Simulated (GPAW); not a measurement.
# Local fields in the response of LiBr

LiBr, cubic, space group Fm3̄m (No. 225); a = 5.501 Å. GPAW computed the response with LDA, in the random-phase approximation with local fields, on a mesh of 16 × 16 × 16 k-points, with Lorentzian lines of 0.20 eV full width, widened afterwards by a Gaussian of 0.30 eV to dampen the ripples of the k-mesh.

An outer field makes the electrons answer unevenly within the cell, and that unevenness acts back on them. Leaving it out gives the dashed curve.

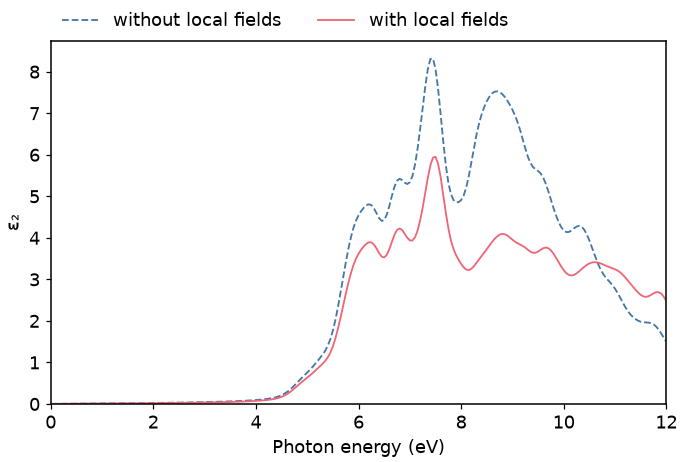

Local fields take the electrons' dielectric constant ε∞ from 3.85 to 3.25, a change of −15.6 %. Over the range shown they shrink the area under ε₂ by 25 %. The tallest peak of ε₂ stays near 7.5 eV while its height goes from 8.31 to 5.95.

Weak waves in the curves can still stem from the k-mesh. The attraction between electron and hole is left out; with a gap this wide it binds excitons that shape the first part of a measured spectrum. The gap of LDA is as a rule too small: direct transitions that show just above it here may need more energy in the real crystal.

Wall times in the study that this comes from, which may hold more runs than are used here (GPAW, LDA, LiBr, 2 atoms, cutoff 450 eV), all on 1 thread of Intel Xeon Platinum 8581C at 2.10GHz (Emerald Rapids), shared host:

| run | k-mesh | local-field cutoff | wall time |
| --- | --- | --- | --- |
| SCF | 7×7×7 | – | 2.8 s |
| states at fixed density | 16×16×16 | – | 33 s |
| dielectric function | 16×16×16 | 60 eV | 7.6 s |

Each time is that of one step. Some steps read the files of earlier runs, which need not all be listed here.
